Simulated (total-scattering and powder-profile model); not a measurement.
# The size of a CsCSO₃F₃ particle from small-angle scattering

A sphere 2 nm across, with 233 atoms, was cut from crystalline CsCSO₃F₃, and its scattering of X-rays was summed over all pairs of atoms. It lies in vacuum.

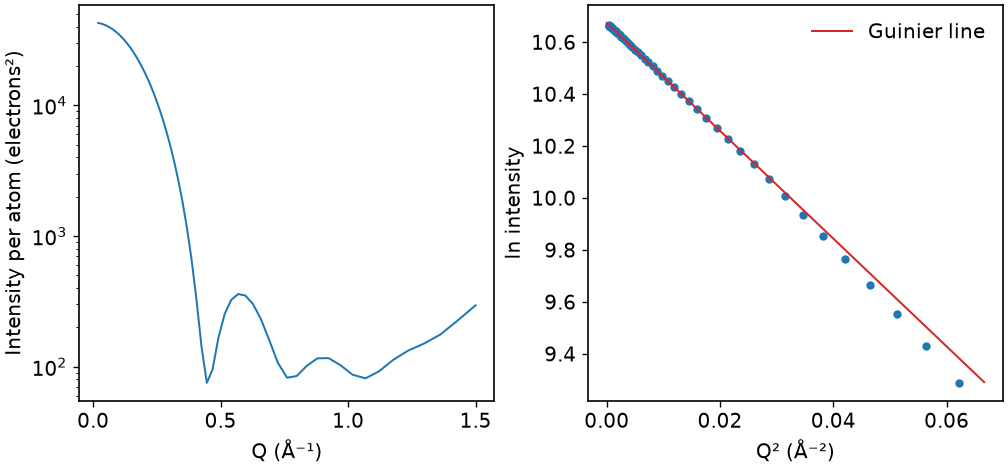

At small Q the intensity follows exp(−Q²R_g²/3). The slope of ln I against Q² is −20.8 Å², so R_g = √(3 × 20.8) = 7.9 Å; the atoms' positions give 7.7 Å. For a smooth sphere R_g = √(3/5) R, 7.7 Å for the radius of 10 Å. The first minimum, at 0.45 Å⁻¹, tells the size too: a sphere has it where QR = 4.49, so R = 10.0 Å. Whether CsCSO₃F₃ takes this structure at room conditions isn't tested here.

Values given without a source come from calculations.
